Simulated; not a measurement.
**Ti2C (Fd-3m) as a reference phase**

A reference phase for chemical potentials: Ti2C (Fd-3m).

Main program and level: unnamed code; plane-wave PAW DFT, r2SCAN; relaxation of a reference phase for chemical potentials; PAW set soft_1.

### Step 1. The structure

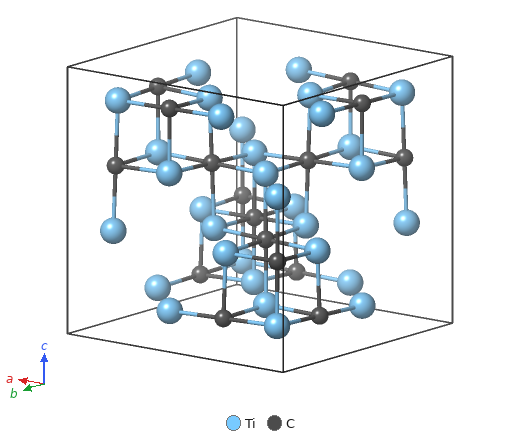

The starting structure, seen from a free direction (titanium blue, carbon dark grey). This picture shows the conventional cell, with its axes.

### Step 2. Reference phase

Lattice and positions are set free, within the symmetry that the program keeps.

The input, r2scan/input.yaml:

```yaml
crystal:
  lattice:
    - [0.0, 4.3124976, 4.3124976]
    - [4.3124976, 0.0, 4.3124976]
    - [4.3124976, 4.3124976, 0.0]
  atoms:
    - { symbol: Ti, position: [0.35681086, 0.88106305, 0.88106305] }
    - { symbol: Ti, position: [0.88106305, 0.88106305, 0.88106305] }
    - { symbol: Ti, position: [0.88106305, 0.88106305, 0.35681086] }
    - { symbol: Ti, position: [0.36893695, 0.89318914, 0.36893695] }
    - { symbol: Ti, position: [0.36893695, 0.36893695, 0.36893695] }
    - { symbol: Ti, position: [0.89318914, 0.36893695, 0.36893695] }
    - { symbol: Ti, position: [0.36893695, 0.36893695, 0.89318914] }
    - { symbol: Ti, position: [0.88106305, 0.35681086, 0.88106305] }
    - { symbol: C, position: [0.125, 0.125, 0.125] }
    - { symbol: C, position: [0.625, 0.125, 0.125] }
    - { symbol: C, position: [0.125, 0.125, 0.625] }
    - { symbol: C, position: [0.125, 0.625, 0.125] }
basis:
  ecutwfc: 500
  xc_grid: 2
hamiltonian:
  xc: r2scan
  pseudopotentials: { kind: paw, paw: { folder: soft_1 } }
kpoints:
  mp_grid: { grid: [8, 8, 8] }
scf:
  occupations: { method: fermi_dirac, width: 0.05 }
  max_iter: 150
output:
  forces: true
  stress: true
relax:
  f_tol: 0.01
  max_steps: 60
  cell: {}
checkpoint:
  write: "../r2scan.run"
  compress: false
  write_wavefunctions: false
  write_every: 100000
```

Started as:

```bash
$ dft run input.yaml --threads 4 --pin off --max-ram 6594MiB --backend cpu --events-out ev --progress --plain --runs-dir out
```

Numbers of over 12 decimals in the logs are rounded to 6 here.

Output:

```text
[... repeated set-up lines and file paths are left out, and long positions are rounded to six places ...]
Engine: dft, aarch64-unknown-linux-gnu
Pseudopotentials: kind: paw
Pseudopotential: Ti, paw, valence charge 12, recommended cutoff 500 eV (meta_gga), soft_1/Ti.paw
Pseudopotential: C, paw, valence charge 4, recommended cutoff 500 eV (meta_gga), soft_1/C.paw
Functional definition: r2SCAN
  parameter k0 = 0.174
  parameter k1 = 0.065
  parameter a1 = 4.9479
  exchange = r2scan_x(k0 = k0, k1 = k1, a1 = a1)
  correlation = r2scan_c
Crystal: 12 atoms, lattice volume = 160.405 Å³
Basis set: ecut = 500 eV, 4015 PW (Γ), exchange–correlation on 90×90×90 points (8 copies of the dense FFT grid, shifted against one another)
Bands: 68, of which v1, the nominal top of the filled ones, is band 56 counted from 1 (55 counted from 0)
Symmetry: 48 space group operations
Space group: Fd-3m (ITA 227), of the structure as read, at distance tolerance 5.4e-5 Å
k-points: 29 of 512
Non-local potential: Ti, projectors of the file, l = 0: 3, l = 1: 2, l = 2: 3, l = 3: 1
Non-local potential: C, projectors of the file, l = 0: 2, l = 1: 2, l = 2: 1
PAW form: soft (Blöchl's): semilocal exchange-correlation on the pseudo side does not see the compensation charge
PAW frozen core: Ti, regenerated for the run's functional (the file was generated under x = pbe(κ = 0.804, μ = 0.219515), c = pbe(β = 0.066725))
PAW frozen core: C, regenerated for the run's functional (the file was generated under x = pbe(κ = 0.804, μ = 0.219515), c = pbe(β = 0.066725))
PAW one-centre angular grid: Ti, 590 points (default); XC on 160 Gauss nodes
PAW one-centre angular grid: C, 302 points (default); XC on 219 of its mesh's 2255 points in the sphere
Initial density: superposition of atomic densities (chi_scale 0.1, normalization cell, long waves kept (reshape's long-wave potential 0.04 eV rms))
Initial wavefunctions: pseudopotential atomic-orbital guess
Functional: x = r2scan, c = r2scan; τ floored in thin density (d = 2e-4 eV/Å³)
SCF iter   1: F=—  HF=-21057.367546 eV  |F-HF|=—  |Δ(HF+E_count)|=         —  Δρ=1.13e-1  dr2=3.27e1  dr2_τ=2.74e0  ethr=3.10e-3  ⟨swp⟩=5.4  Hψ=6649  notcnv=0  defer=3
preconditioner: auto → Kerker (q_TF=auto, 2.570 Å⁻¹)  [metal: Δε(μ)=0.052 eV  Ē_g=6.720 eV  σ=0.050 eV  W_gap=0.25  n_scr=58 (ndim 8)  ℏωp=20.3 eV  f_vac=0.000  D(μ)=3.97/eV (n_scr^D=26)]
SCF iter   2: F=—  HF=-21050.982325 eV  |F-HF|=—  |Δ(HF+E_count)|=    6.39e0  Δρ=3.09e-2  dr2=2.93e0  dr2_τ=4.24e-1  ethr=3.10e-3  ⟨swp⟩=3.6  Hψ=4689  notcnv=0  defer=59
SCF iter   3: F=—  HF=-21050.733301 eV  |F-HF|=—  |Δ(HF+E_count)|=   2.49e-1  Δρ=1.56e-2  dr2=4.66e-1  dr2_τ=1.83e-2  ethr=2.62e-3  ⟨swp⟩=2.4  Hψ=3245  notcnv=0  defer=49
SCF iter   4: F=—  HF=-21050.751872 eV  |F-HF|=—  |Δ(HF+E_count)|=   1.86e-2  Δρ=2.99e-3  dr2=3.48e-2  dr2_τ=7.88e-4  ethr=4.16e-4  ⟨swp⟩=2.2  Hψ=2803  notcnv=0  defer=49
SCF iter   5: F=—  HF=-21050.749087 eV  |F-HF|=—  |Δ(HF+E_count)|=   2.79e-3  Δρ=1.38e-3  dr2=3.89e-3  dr2_τ=7.19e-5  ethr=3.11e-5  ⟨swp⟩=2.1  Hψ=3002  notcnv=0  defer=49
SCF iter   6: F=—  HF=-21050.748732 eV  |F-HF|=—  |Δ(HF+E_count)|=   3.55e-4  Δρ=4.24e-4  dr2=3.94e-4  dr2_τ=1.90e-5  ethr=3.48e-6  ⟨swp⟩=3.0  Hψ=4093  notcnv=0  defer=50
SCF iter   7: F=—  HF=-21050.748663 eV  |F-HF|=—  |Δ(HF+E_count)|=   6.96e-5  Δρ=1.21e-4  dr2=4.10e-5  dr2_τ=5.36e-7  ethr=3.52e-7  ⟨swp⟩=2.0  Hψ=2500  notcnv=0  defer=50
SCF iter   8: F=—  HF=-21050.748501 eV  |F-HF|=—  |Δ(HF+E_count)|=   1.62e-4  Δρ=2.24e-5  dr2=1.32e-6  dr2_τ=1.95e-8  ethr=3.66e-8  ⟨swp⟩=2.0  Hψ=2631  notcnv=0  defer=50
SCF iter   9: F=-21050.748501 eV  HF=-21050.748501 eV  |F-HF|=1.68e-8  |Δ(HF+E_count)|=   8.79e-8  Δρ=5.72e-6  dr2=5.78e-8  dr2_τ=1.51e-9  ethr=8.93e-11  ⟨swp⟩=2.8  Hψ=7382  notcnv=0
SCF 1 converged in 9 iterations: F = -21050.748501 eV  dr2 = 5.78e-8
  greatest PAW one-centre occupation: 1.000 electrons in one spin orbital (limit 2), on the Ti atom at site 7 (counted from 0), in its partial waves of l = 0
relax step   1: F+E_penalty+E_count = -21050.74850094 eV  Δ(F+E_penalty+E_count) = +0.000e0 eV  max|allowed force component| = 5.252e-2 eV/Å  Δτ_max = 0.0000 Å  P = -0.540 GPa  Ω = 160.405 Å³  (9 SCF iters, dr2 threshold 1.00e-7 eV, accepted)
[... the SCF cycles and remarks between the steps are left out from here to the last step ...]
relax step   2: F+E_penalty+E_count = -21050.74869694 eV  Δ(F+E_penalty+E_count) = -1.960e-4 eV  max|allowed force component| = 2.668e-2 eV/Å  Δτ_max = 0.0067 Å  P = -0.305 GPa  Ω = 160.715 Å³  energy of the carried Pulay correction = -1.945e-4 eV  (6 SCF iters, dr2 threshold 7.29e-7 eV, accepted)
relax step   3: F+E_penalty+E_count = -21050.75015377 eV  Δ(F+E_penalty+E_count) = -1.457e-3 eV  max|allowed force component| = 4.989e-3 eV/Å  Δτ_max = 0.0038 Å  P = +0.240 GPa  Ω = 159.968 Å³  energy of the carried Pulay correction = +2.746e-4 eV  (5 SCF iters, dr2 threshold 2.33e-7 eV, accepted)
relax step   4: F+E_penalty+E_count = -21050.75014338 eV  Δ(F+E_penalty+E_count) = +1.038e-5 eV  max|allowed force component| = 2.304e-3 eV/Å  Δτ_max = 0.0002 Å  P = -0.045 GPa  Ω = 160.224 Å³  energy of the carried Pulay correction = +1.133e-4 eV  (5 SCF iters, dr2 threshold 1.44e-7 eV, accepted)
Initial wavefunctions: pseudopotential atomic-orbital guess (no wavefunctions were taken with the density)
iter 1 solved again at ethr=2.66e-7 eV; its pass at ethr=3.10e-3 eV (dr2=2.98e-4 eV) is discarded
SCF iter   1: F=—  HF=-21050.750204 eV  |F-HF|=—  |Δ(HF+E_count)|=         —  Δρ=4.55e-6  dr2=2.45e-8  dr2_τ=8.44e-9  ethr=2.66e-7  ⟨swp⟩=3.0  Hψ=11655  notcnv=0
eigensolver tolerance schedule: the retry pair's looser diagonalisation over-reported the residual by 12138.38 of it (diagonalisation noise at an unbounded share of the residual, at the tolerance the schedule requests for it); [...]
SCF iter   2: F=—  HF=-21050.750052 eV  |F-HF|=—  |Δ(HF+E_count)|=   1.52e-4  Δρ=2.21e-6  dr2=1.13e-8  dr2_τ=3.47e-10  ethr=2.19e-11  ⟨swp⟩=2.9  Hψ=3873  notcnv=0
SCF iter   3: F=—  HF=-21050.750052 eV  |F-HF|=—  |Δ(HF+E_count)|=  6.98e-10  Δρ=1.02e-6  dr2=3.33e-9  dr2_τ=7.69e-11  ethr=1.00e-11  ⟨swp⟩=2.1  Hψ=2232  notcnv=0
SCF iter   4: F=-21050.750052 eV  HF=-21050.750052 eV  |F-HF|=2.18e-11  |Δ(HF+E_count)|=  8.73e-11  Δρ=2.03e-7  dr2=7.51e-11  dr2_τ=5.38e-12  ethr=1.00e-12  ⟨swp⟩=3.0  Hψ=7301  notcnv=0
SCF 5 converged in 4 iterations: F = -21050.750052 eV  dr2 = 7.51e-11
relax step   5: F+E_penalty+E_count = -21050.75005177 eV  Δ(F+E_penalty+E_count) = +9.161e-5 eV  max|allowed force component| = 2.340e-3 eV/Å  Δτ_max = 0.0000 Å  P = -0.046 GPa  Ω = 160.224 Å³  stress off target by 4.60e-2 GPa  SCF on the basis re-selected at this cell (its energy is not comparable with the rows above)  (4 SCF iters)
basis re-selected at this cell: Δ(F+E_penalty+E_count) = +9.161e-5 eV, ΔP = -0.001 GPa vs the last step (what re-selecting the basis moved, of the pressure what is left beyond the Pulay correction that the steps carried, after the strain that the cell walked [...]
SCF converged after 4 iterations
Free energy (F): -21050.750052 eV
Harris-Foulkes:  -21050.750052 eV  (|F-HF|=2.18e-11)
Internal energy: -21050.713105 eV  (E = F + TS)
E sigma→0 (E₀):  -21050.731578 eV
Entropy (-TS):   -0.036947 eV (-3.079 meV/atom)
Fermi energy:    13.030841 eV
--- Per-component energies (eV) ---
  E_band       = -1324.169694
  E_kinetic    = 2590.276361
  E_local      = -7720.460204  (includes V_loc(G=0)·N_el)
  E_nonlocal   = 565.674883
  E_hartree    = 3074.127606
  E_xc         = -1087.085608
  E_vxc        = -1547.040703  (∫ρ·V_xc dr)
  E_paw        = -8806.048032  (= ΣΔE_a)
  E_vpaw       = -1456.854751  (= ΣTr[D̂ρ^β])
  E_aug_tail   = -0.000190  (compensation charges beyond the density's cutoff)
  E_vtau       = 95.979636  (kinetic-family band-sum trace: ∫τ·v_τ [+ j·A + Jᵃ·Aᵃ] dr)
  E_ewald      = -9665.071174
  E_core_change = -2.126746  (= ΣΔE_core)
  E_smearing   = -0.036947  (= −TS)
  E_closure    = -0.000000  (closes the sum)
  Σ components = -21050.750052   (vs F -21050.750052, Δ=0.00e0)
--- Forces (eV/Å), atoms counted from 1 ---
  atom   1  Ti     0.00234004    -0.00234004    -0.00234004
  atom   2  Ti     0.00234004     0.00234004     0.00234004
  atom   3  Ti    -0.00234004    -0.00234004     0.00234004
  atom   4  Ti     0.00234004    -0.00234004     0.00234004
  atom   5  Ti    -0.00234004    -0.00234004    -0.00234004
  atom   6  Ti    -0.00234004     0.00234004     0.00234004
  atom   7  Ti     0.00234004     0.00234004    -0.00234004
  atom   8  Ti    -0.00234004     0.00234004    -0.00234004
  atom   9  C     -0.00000000     0.00000000     0.00000000
  atom  10  C     -0.00000000     0.00000000    -0.00000000
  atom  11  C     -0.00000000     0.00000000     0.00000000
  atom  12  C      0.00000000     0.00000000     0.00000000
  max |Σ_I F_I| component: 2.73e-17 eV/Å
--- Stress (GPa, compression-positive) ---
       -0.045997       0.000000       0.000000
        0.000000      -0.045997       0.000000
        0.000000       0.000000      -0.045997
  P = ⅓ Tr σ = -0.0460 GPa (-0.460 kbar)
--- Relaxed structure (4 steps of the walk, 4 accepted, 1 SCFs on fresh bases) ---
  F+E_penalty+E_count = -21050.75005177 eV   max|allowed force component| = 2.340e-3 eV/Å   (the final SCF, on the basis selected at the relaxed cell)
  cell:  # Å, volume = 160.2241 Å³
    - [0, 4.310880, 4.310880]
    - [4.310880, 0, 4.310880]
    - [4.310880, 4.310880, 0]
  atoms:
    - { symbol: Ti, position: [0.356179, 0.881274, 0.881274] }
    - { symbol: Ti, position: [0.881274, 0.881274, 0.881274] }
    - { symbol: Ti, position: [0.881274, 0.881274, 0.356179] }
    - { symbol: Ti, position: [0.368726, 0.893821, 0.368726] }
    - { symbol: Ti, position: [0.368726, 0.368726, 0.368726] }
    - { symbol: Ti, position: [0.893821, 0.368726, 0.368726] }
    - { symbol: Ti, position: [0.368726, 0.368726, 0.893821] }
    - { symbol: Ti, position: [0.881274, 0.356179, 0.881274] }
    - { symbol: C, position: [0.125, 0.125, 0.125] }
    - { symbol: C, position: [0.625, 0.125, 0.125] }
    - { symbol: C, position: [0.125, 0.125, 0.625] }
    - { symbol: C, position: [0.125, 0.625, 0.125] }
```

It took 50 s on 4 threads of Arm Neoverse V1, shared host; peak memory 0.94 GiB.

Little changed from the start: no atom moved by 0.005 Å and no cell edge by 0.1 %.

Numbers from this step:

* energy per atom on the program's zero: -1754.2276 eV

### Step 3. Results

```yaml
formation_energy_from_ti_hcp_and_c_diamond: -0.794 eV/atom
volume_per_atom_start_and_end: 13.37 and 13.35 Å³
cell_vectors_at_the_end_lengths: 6.097, 6.097, 6.097 Å
```

The energy per atom is on the program's own zero and has a meaning only in differences between runs alike.

[Logs are printed without paths, hosts, clocks, repeated set-up lines and the standing remarks that a program may print on its own settings, such as how far it seeks lower states.]

[Elemental Th, Pa, Ac and Ra were run at their measured lattice, without relaxation.]

[Hosts, paths, dates, database ids (printed as entryN), source tags and the programs' standing remarks are cut or masked in the printed files.]
